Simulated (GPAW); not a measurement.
# The K edge of Ga in polarised light

Ga (space group I4/mmm, No. 139), a = 2.808 Å and c = 4.458 Å. The nearest neighbours of the Ga atom in question are 12 Ga at 2.81 to 2.99 Å. GPAW gave the spectrum, with LDA and dipole transitions into the empty bands. One of the 16 atoms of the repeated cell carries a core hole, and the excited electron sits in the lowest empty state. The lines are broadened by a Gaussian of 1.82 eV full width that widens to 3.5 eV at 25 eV.

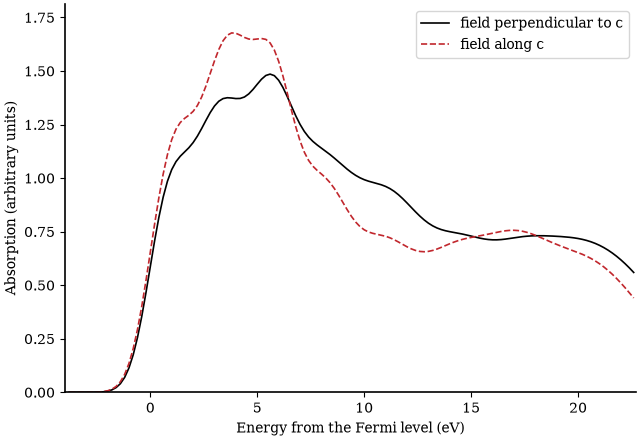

The highest maximum belongs to the field along c, at 3.9 eV; the curve for the field perpendicular to c peaks at 5.6 eV with 88 % of that height. At a K edge the field picks out the empty p states that point along it, so the difference shows how these are oriented. The cell is small for a core hole: its images are 7.2 Å away. Part of the fall towards the end of the range may be lost weight, since the method's partial waves grow incomplete there. This is not the usual form of Ga, which has the space group Cmce.

Values given without a source come from calculations.

Measured cost of the runs behind these results (GPAW, LDA, Ga, cutoff 430 eV), all on 4 MPI ranks of Arm Neoverse V2, shared host:

| run | atoms | k-mesh | spectrum's k-mesh | empty bands | core hole | wall time |
| --- | --- | --- | --- | --- | --- | --- |
| SCF | 1 | 12×12×12 | – | – | – | 3.3 s |
| core-level spectrum | 16 | 5×5×5 | 5×5×5 | 170 | XCH | 3 min |
